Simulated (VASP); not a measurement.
**GaAs: single-point calculation (part 1 of 2)**

- system: GaAs (defect cell, 54 atoms in the cell)
- method: Kohn-Sham DFT of a periodic cell, LDA, VASP PAW LDA potentials, recommended, no spin polarisation (VASP 6.6.1)

The structure derives from an entry of the Crystallography Open Database. It belongs to a series of runs on one base structure; here: grid = ENCUT=400 dk=0.9 cell=3x3x3 ISMEAR=0 SIGMA=0.05 LREAL=Auto EDIFF=1e-06.

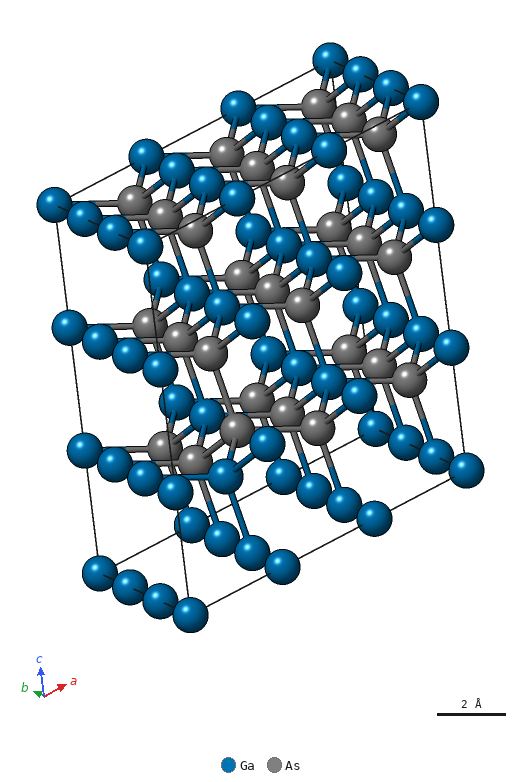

Fig. 1: The structure (ball-and-stick view of the cell of the calculation, seen slightly off an axis).

## INCAR
```
PREC = Accurate
ENCUT = 400
EDIFF = 1E-6
ISMEAR = 0
SIGMA = 0.05
LREAL = Auto
LASPH = T
NELM = 120
ALGO = Fast
ISIF = 2
LWAVE = F
LCHARG = F
NBANDS = 261
NCORE = 2
KPAR = 1
```

## KPOINTS
```
Automatic mesh
0
Gamma
  1 1 1
```

## POSCAR
```
GaAs
1.0
    0.0000000000      8.4805500000      8.4805500000
    8.4805500000      0.0000000000      8.4805500000
    8.4805500000      8.4805500000      0.0000000000
Ga As
27 27
Direct
    0.2500000000      0.2500000000      0.2500000000
    0.0000000000      0.0000000000      0.0000000000
    0.0000000000      0.0000000000      0.3333333333
    0.0000000000      0.0000000000      0.6666666667
    0.0000000000      0.3333333333      0.0000000000
    0.0000000000      0.3333333333      0.3333333333
    0.0000000000      0.3333333333      0.6666666667
    0.0000000000      0.6666666667      0.0000000000
    0.0000000000      0.6666666667      0.3333333333
    0.0000000000      0.6666666667      0.6666666667
    0.3333333333      0.0000000000      0.0000000000
    0.3333333333      0.0000000000      0.3333333333
    0.3333333333      0.0000000000      0.6666666667
    0.3333333333      0.3333333333      0.0000000000
    0.3333333333      0.3333333333      0.6666666667
    0.3333333333      0.6666666667      0.0000000000
    0.3333333333      0.6666666667      0.3333333333
    0.3333333333      0.6666666667      0.6666666667
    0.6666666667      0.0000000000      0.0000000000
    0.6666666667      0.0000000000      0.3333333333
    0.6666666667      0.0000000000      0.6666666667
    0.6666666667      0.3333333333      0.0000000000
    0.6666666667      0.3333333333      0.3333333333
    0.6666666667      0.3333333333      0.6666666667
    0.6666666667      0.6666666667      0.0000000000
    0.6666666667      0.6666666667      0.3333333333
    0.6666666667      0.6666666667      0.6666666667
    0.2500000000      0.2500000000      0.5833333333
    0.2500000000      0.2500000000      0.9166666667
    0.2500000000      0.5833333333      0.2500000000
    0.2500000000      0.5833333333      0.5833333333
    0.2500000000      0.5833333333      0.9166666667
    0.2500000000      0.9166666667      0.2500000000
    0.2500000000      0.9166666667      0.5833333333
    0.2500000000      0.9166666667      0.9166666667
    0.5833333333      0.2500000000      0.2500000000
    0.5833333333      0.2500000000      0.5833333333
    0.5833333333      0.2500000000      0.9166666667
    0.5833333333      0.5833333333      0.2500000000
    0.5833333333      0.5833333333      0.5833333333
    0.5833333333      0.5833333333      0.9166666667
    0.5833333333      0.9166666667      0.2500000000
    0.5833333333      0.9166666667      0.5833333333
    0.5833333333      0.9166666667      0.9166666667
    0.9166666667      0.2500000000      0.2500000000
    0.9166666667      0.2500000000      0.5833333333
    0.9166666667      0.2500000000      0.9166666667
    0.9166666667      0.5833333333      0.2500000000
    0.9166666667      0.5833333333      0.5833333333
    0.9166666667      0.5833333333      0.9166666667
    0.9166666667      0.9166666667      0.2500000000
    0.9166666667      0.9166666667      0.5833333333
    0.9166666667      0.9166666667      0.9166666667
    0.3333333333      0.3333333333      0.3333333333
```

Launch command:
```bash
cat potpaw_LDA.64/Ga_d/POTCAR potpaw_LDA.64/As/POTCAR > POTCAR
mpirun -np 4 vasp_std > vasp.out
```

## OSZICAR
```
N       E                     dE             d eps       ncg     rms          rms(c)
DAV:   1     0.609136763387E+04    0.60914E+04   -0.17031E+05   532   0.227E+03
DAV:   2     0.116981623976E+04   -0.49216E+04   -0.48593E+04   556   0.672E+02
DAV:   3    -0.638216070333E+02   -0.12336E+04   -0.11904E+04   600   0.226E+02
DAV:   4    -0.237466211940E+03   -0.17364E+03   -0.16926E+03   648   0.744E+01
DAV:   5    -0.248880859275E+03   -0.11415E+02   -0.11230E+02   664   0.191E+01    0.176E+01
RMM:   6    -0.243014755170E+03    0.58661E+01   -0.15102E+01   708   0.902E+00    0.102E+01
RMM:   7    -0.241709580670E+03    0.13052E+01   -0.10162E+01   669   0.426E+00    0.358E+00
RMM:   8    -0.241718775153E+03   -0.91945E-02   -0.20242E+00   767   0.257E+00    0.141E+00
RMM:   9    -0.241686117180E+03    0.32658E-01   -0.48492E-01   719   0.131E+00    0.472E-01
RMM:  10    -0.241707272131E+03   -0.21155E-01   -0.27768E-01   807   0.649E-01    0.313E-01
RMM:  11    -0.241719707107E+03   -0.12435E-01   -0.12311E-01   845   0.273E-01    0.227E-01
RMM:  12    -0.241729341851E+03   -0.96347E-02   -0.94113E-02   717   0.211E-01    0.116E-01
RMM:  13    -0.241734958790E+03   -0.56169E-02   -0.58286E-02   725   0.157E-01    0.291E-02
RMM:  14    -0.241739597008E+03   -0.46382E-02   -0.45563E-02   868   0.765E-02    0.382E-02
RMM:  15    -0.241742618313E+03   -0.30213E-02   -0.29338E-02   763   0.502E-02    0.578E-02
RMM:  16    -0.241744929504E+03   -0.23112E-02   -0.23479E-02   684   0.416E-02    0.525E-02
RMM:  17    -0.241746410872E+03   -0.14814E-02   -0.15449E-02   686   0.340E-02    0.287E-02
RMM:  18    -0.241747647954E+03   -0.12371E-02   -0.12238E-02   592   0.243E-02    0.358E-02
RMM:  19    -0.241748468925E+03   -0.82097E-03   -0.82153E-03   544   0.208E-02    0.413E-02
RMM:  20    -0.241749127146E+03   -0.65822E-03   -0.65160E-03   500   0.164E-02    0.477E-02
RMM:  21    -0.241749563452E+03   -0.43631E-03   -0.44189E-03   491   0.130E-02    0.510E-02
RMM:  22    -0.241749905578E+03   -0.34213E-03   -0.34951E-03   569   0.131E-02    0.572E-02
RMM:  23    -0.241750144671E+03   -0.23909E-03   -0.24179E-03   547   0.112E-02    0.618E-02
RMM:  24    -0.241750328278E+03   -0.18361E-03   -0.18811E-03   475   0.906E-03    0.571E-02
RMM:  25    -0.241750448810E+03   -0.12053E-03   -0.13086E-03   459   0.701E-03    0.529E-02
RMM:  26    -0.241750549779E+03   -0.10097E-03   -0.10219E-03   390   0.570E-03    0.535E-02
RMM:  27    -0.241750621880E+03   -0.72100E-04   -0.71542E-04   374   0.434E-03    0.542E-02
RMM:  28    -0.241750668137E+03   -0.46258E-04   -0.55810E-04   396   0.464E-03    0.503E-02
RMM:  29    -0.241750700396E+03   -0.32258E-04   -0.39294E-04   385   0.433E-03    0.470E-02
RMM:  30    -0.241750724170E+03   -0.23775E-04   -0.30522E-04   409   0.421E-03    0.434E-02
RMM:  31    -0.241750742006E+03   -0.17835E-04   -0.21604E-04   384   0.382E-03    0.408E-02
RMM:  32    -0.241750741371E+03    0.63462E-06   -0.17789E-04   585   0.672E-03    0.266E-02
RMM:  33    -0.241750748215E+03   -0.68441E-05   -0.12719E-04   488   0.478E-03    0.199E-02
RMM:  34    -0.241750756436E+03   -0.82213E-05   -0.88949E-05   398   0.397E-03    0.187E-02
RMM:  35    -0.241750762847E+03   -0.64107E-05   -0.65009E-05   340   0.232E-03    0.184E-02
RMM:  36    -0.241750767644E+03   -0.47970E-05   -0.47527E-05   303   0.183E-03    0.186E-02
RMM:  37    -0.241750769667E+03   -0.20227E-05   -0.35496E-05   334   0.195E-03    0.153E-02
RMM:  38    -0.241750770063E+03   -0.39582E-06   -0.28183E-05   377   0.270E-03    0.856E-03
RMM:  39    -0.241750771673E+03   -0.16101E-05   -0.19695E-05   318   0.237E-03    0.713E-03
RMM:  40    -0.241750772966E+03   -0.12933E-05   -0.14351E-05   287   0.164E-03    0.669E-03
RMM:  41    -0.241750773750E+03   -0.78427E-06   -0.10819E-05   321   0.172E-03    0.528E-03
RMM:  42    -0.241750774235E+03   -0.48517E-06   -0.83137E-06   320   0.178E-03
   1 F= -.24175077E+03 E0= -.24172256E+03  d E =-.564190E-01
```

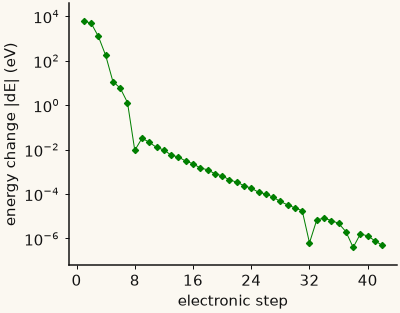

Fig. 2: Convergence of the self-consistent field: energy change |dE| against the electronic step. It takes 42 electronic steps.

## Parts of OUTCAR
```
PREC = Accurate
   ENCUT = 400
   EDIFF = 1E-6
   ISMEAR = 0
   LREAL = Auto
   LASPH = T
   NELM = 120
   ISIF = 2

 Found      1 irreducible k-points:

 Following reciprocal coordinates:
            Coordinates               Weight
  0.000000  0.000000  0.000000      1.000000
   k-points           NKPTS =      1   k-points in BZ     NKDIM =      1   number of bands    NBANDS=    262
   number of dos      NEDOS =    301   number of ions     NIONS =     54
   total plane-waves  NPLWV = 512000
   dimension x,y,z NGX =    80 NGY =   80 NGZ =   80
   dimension x,y,z NGXF=   160 NGYF=  160 NGZF=  160
   ions per type =              27  27
   NGX,Y,Z   is equivalent  to a cutoff of  11.09, 11.09, 11.09 a.u.
   NGXF,Y,Z  is equivalent  to a cutoff of  22.18, 22.18, 22.18 a.u.
 SYSTEM =  unknown system
   PREC   = accura    normal or accurate (medium, high low for compatibility)
   ISTART =      0    job   : 0-new  1-cont  2-samecut
   ICHARG =      2    charge: 1-file 2-atom 10-const
   ISPIN  =      1    spin polarized calculation?
   LNONCOLLINEAR =      F non collinear calculations
   LSORBIT =      F    spin-orbit coupling
   LASPH  =      T    aspherical Exc in radial PAW
   ENCUT  =  400.0 eV  29.40 Ry    5.42 a.u.  19.56 19.56 19.56*2*pi/ulx,y,z
   NELM   =    120;   NELMIN=  2; NELMDL= -5     # of ELM steps
   EDIFF  = 0.1E-05   stopping-criterion for ELM
   LREAL  =      T    real-space projection
   EDIFFG = 0.1E-04   stopping-criterion for IOM
   NSW    =      0    number of steps for IOM
   IBRION =     -1    ionic relax: 0-MD 1-quasi-New 2-CG
   NFREE  =      0    steps in history (QN), initial steepest desc. (CG)
   ISIF   =      2    stress and relaxation
   ISYM   =      2    0-nonsym 1-usesym 2-fastsym
   POTIM  = 0.5000    time-step for ionic-motion
   TEBEG  =    0.0;   TEEND  =   0.0 temperature during run
   PSTRESS=    0.0 pullay stress
   NELECT =     486.0000    total number of electrons
   NUPDOWN=      -1.0000    fix difference up-down
   EMIN   =  10.00;   EMAX   =-10.00  energy-range for DOS
   EFERMI =   0.00;   METHOD = LEGACY
   ISMEAR =     0;   SIGMA  =   0.05  broadening in eV -4-tet -1-fermi 0-gaus
   EFERMI_NEDOS =   21; number of points for ismear=-14 and -15
   IALGO  =     68    algorithm
   IMIX   =      4    mixing-type and parameters
     AMIX     =   0.40;   BMIX     =  1.00
     AMIX_MAG =   1.60;   BMIX_MAG =  1.00
  volume/ion in A,a.u.               =      22.59       152.44
  Fermi-wavevector in a.u.,A,eV,Ry     =   1.204628  2.276417 19.743799  1.451128
  Thomas-Fermi vector in A             =   2.340347
   LORBIT       =      0    0 simple, 1 ext, 2 COOP (PROOUT), +10 PAW based schemes
   GGA     = CA    functional components
   LHFCALC =     F    Hartree Fock is set to
   AEXX    =    0.0000 exact exchange contribution
   IVDW    =     0    specifies the selected vdW correction
   LEPSILON=     F    determine dielectric tensor
   LRPA    =     F    only Hartree local field effects (RPA)
 non-spin polarized calculation
 RMM-DIIS sequential band-by-band and
 Gauss-broadening in eV      SIGMA  =   0.05
  energy-cutoff  :      400.00
  volume of cell :     1219.84
 maximum number of plane-waves:     22219
 NGX is ok and might be reduce to    80
   NGX = 39   NGY = 39   NGZ = 39

 number of electron     485.9999998 magnetization

 Free energy of the ion-electron system (eV)
  ---------------------------------------------------
  ext. energy  EPLUGINS =         0.00000000
  ---------------------------------------------------
  free energy    TOTEN  =      -241.75077424 eV

  energy without entropy =     -241.69435520  energy(sigma->0) =     -241.72256472

 E-fermi :   4.1741     XC(G=0):  -9.8795     alpha+bet : -9.7709

 val. band max:        4.1740602954   @ k =   0.0000   0.0000   0.0000
 cond. band min:       4.1740607535   @ k =   0.0000   0.0000   0.0000
 fundamental gap:      0.0000004581
 Fermi energy:         4.1740605338

 k-point     1 :       0.0000    0.0000    0.0000
  band No.  band energies     occupation
      1     -11.3078      2.00000
      2     -11.2901      2.00000
      3     -11.2901      2.00000
      4     -11.2857      2.00000
      5     -11.2780      2.00000
      6     -11.2780      2.00000
      7     -11.2726      2.00000
      8     -11.2578      2.00000
      9     -11.2506      2.00000
     10     -11.2506      2.00000
     11     -11.2459      2.00000
     12     -11.2459      2.00000
     13     -11.2412      2.00000
     14     -11.2269      2.00000
     15     -11.2201      2.00000
     16     -11.2201      2.00000
     17     -11.2193      2.00000
     18     -11.2080      2.00000
     19     -11.2080      2.00000
     20     -11.2039      2.00000
     21     -11.2039      2.00000
     22     -11.2004      2.00000
     23     -11.2004      2.00000
     24     -11.1945      2.00000
     25     -11.1886      2.00000
     26     -11.1875      2.00000
     27     -11.1875      2.00000
     28     -11.1801      2.00000
     29     -11.1801      2.00000
     30     -11.1792      2.00000
     31     -11.1749      2.00000
     32     -11.1735      2.00000
     33     -11.1735      2.00000
     34     -11.1711      2.00000
     35     -11.1711      2.00000
     36     -11.1653      2.00000
     37     -11.1620      2.00000
     38     -11.1620      2.00000
     39     -11.1597      2.00000
     40     -11.1570      2.00000
     41     -11.1570      2.00000
     42     -11.1497      2.00000
     43     -11.1341      2.00000
     44     -11.1334      2.00000
     45     -11.1333      2.00000
     46     -11.1333      2.00000
     47     -11.1291      2.00000
     48     -11.1291      2.00000
     49     -11.1279      2.00000
     50     -11.1265      2.00000
     51     -11.1265      2.00000
     52     -11.1257      2.00000
     53     -11.1257      2.00000
     54     -11.1252      2.00000
     55     -11.1226      2.00000
     56     -11.1226      2.00000
     57     -11.1210      2.00000
     58     -11.1210      2.00000
     59     -11.1199      2.00000
     60     -11.1196      2.00000
     61     -11.1134      2.00000
     62     -11.1109      2.00000
     63     -11.1109      2.00000
     64     -11.1074      2.00000
     65     -11.1074      2.00000
     66     -11.1043      2.00000
     67     -11.1023      2.00000
     68     -11.1023      2.00000
     69     -11.0864      2.00000
     70     -11.0706      2.00000
     71     -11.0706      2.00000
     72     -11.0660      2.00000
     73     -11.0648      2.00000
     74     -11.0648      2.00000
     75     -11.0570      2.00000
     76     -11.0542      2.00000
     77     -11.0542      2.00000
     78     -11.0518      2.00000
     79     -11.0392      2.00000
     80     -11.0392      2.00000
     81     -11.0371      2.00000
     82     -11.0300      2.00000
     83     -11.0300      2.00000
     84     -11.0207      2.00000
     85     -11.0196      2.00000
     86     -11.0196      2.00000
     87     -11.0168      2.00000
     88     -11.0166      2.00000
     89     -11.0166      2.00000
     90     -11.0139      2.00000
     91     -11.0139      2.00000
     92     -11.0132      2.00000
     93     -11.0092      2.00000
     94     -11.0092      2.00000
     95     -11.0088      2.00000
     96     -11.0008      2.00000
     97     -11.0008      2.00000
     98     -10.9990      2.00000
     99     -10.9990      2.00000
    100     -10.9990      2.00000
    101     -10.9913      2.00000
    102     -10.9878      2.00000
    103     -10.9878      2.00000
    104     -10.9679      2.00000
    105     -10.9679      2.00000
    106     -10.9640      2.00000
    107     -10.9572      2.00000
    108     -10.9572      2.00000
    109     -10.9563      2.00000
    110     -10.9559      2.00000
    111     -10.9559      2.00000
    112     -10.9501      2.00000
    113     -10.9500      2.00000
    114     -10.9500      2.00000
    115     -10.9479      2.00000
    116     -10.9479      2.00000
    117     -10.9435      2.00000
    118     -10.9299      2.00000
    119     -10.9131      2.00000
    120     -10.9131      2.00000
    121     -10.8846      2.00000
    122     -10.8816      2.00000
    123     -10.8802      2.00000
    124     -10.8802      2.00000
    125     -10.8371      2.00000
    126     -10.8360      2.00000
    127     -10.8360      2.00000
    128     -10.8109      2.00000
    129     -10.8109      2.00000
    130     -10.8006      2.00000
    131     -10.5947      2.00000
    132     -10.5159      2.00000
    133     -10.5159      2.00000
    134     -10.4424      2.00000
    135     -10.4424      2.00000
    136      -9.1457      2.00000
    137      -8.5259      2.00000
    138      -7.7970      2.00000
    139      -7.7970      2.00000
    140      -7.7235      2.00000
    141      -7.7073      2.00000
    142      -7.6822      2.00000
    143      -7.6822      2.00000
    144      -7.5789      2.00000
    145      -7.4121      2.00000
    146      -7.3723      2.00000
    147      -7.3723      2.00000
    148      -7.2837      2.00000
    149      -7.2837      2.00000
    150      -7.0907      2.00000
    151      -6.7318      2.00000
    152      -6.6695      2.00000
    153      -6.6695      2.00000
    154      -6.5695      2.00000
    155      -6.5435      2.00000
    156      -6.5435      2.00000
    157      -6.5102      2.00000
    158      -6.5102      2.00000
    159      -6.5051      2.00000
    160      -6.4485      2.00000
    161      -6.4485      2.00000
    162      -5.4067      2.00000
    163      -3.4661      2.00000
    164      -2.7160      2.00000
    165      -2.7160      2.00000
    166      -2.6956      2.00000
    167      -2.6895      2.00000
    168      -2.6895      2.00000
```
